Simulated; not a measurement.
System: Ta₄Rh, space group Pm-3m (No. 221), 5 atoms in the cell.

```xyz
5
Lattice="4.7547 0.0000 0.0000 0.0000 4.7547 0.0000 0.0000 0.0000 4.7547" Properties=species:S:1:pos:R:3 pbc="T T T"
Ta    0.0000    0.0000    0.0000
Ta    2.3773    2.3773    0.0000
Ta    2.3773    0.0000    2.3773
Ta    0.0000    2.3773    2.3773
Rh    2.3773    2.3773    2.3773
```

DFT PBE, scalar-relativistic, plane waves, PAW, no spin polarisation, 8×8×8 k mesh, 420 eV cutoff, Gaussian smearing of 0.1 eV.

Predict the main features of the band structure. The path is Γ–X–M–Γ–R–X|R–M.

A metal: bands cross the Fermi level along this path. Bands cross the Fermi level on every line of the path. At X the nearest levels lie 0.28 eV below and 0.15 eV above the Fermi level.

The structure is an invented one, so it need not be a known or stable phase. Spin-orbit coupling is left out, which matters for Ta.

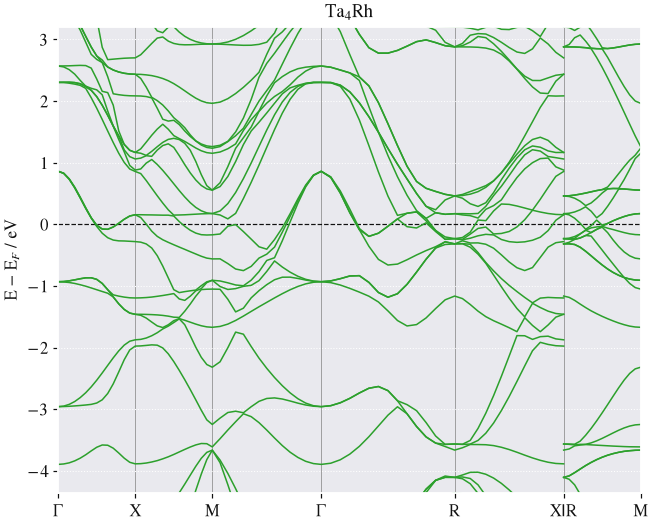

Band structure. Energies are counted from the Fermi level.

The PBE single point behind this (5 atoms in its input) needed 4.1 min (wall time) on one thread of Intel Xeon at 2.5 GHz (Skylake/Cascade Lake), with a peak memory of 0.54 GiB. The host was shared, and the program was a development build.
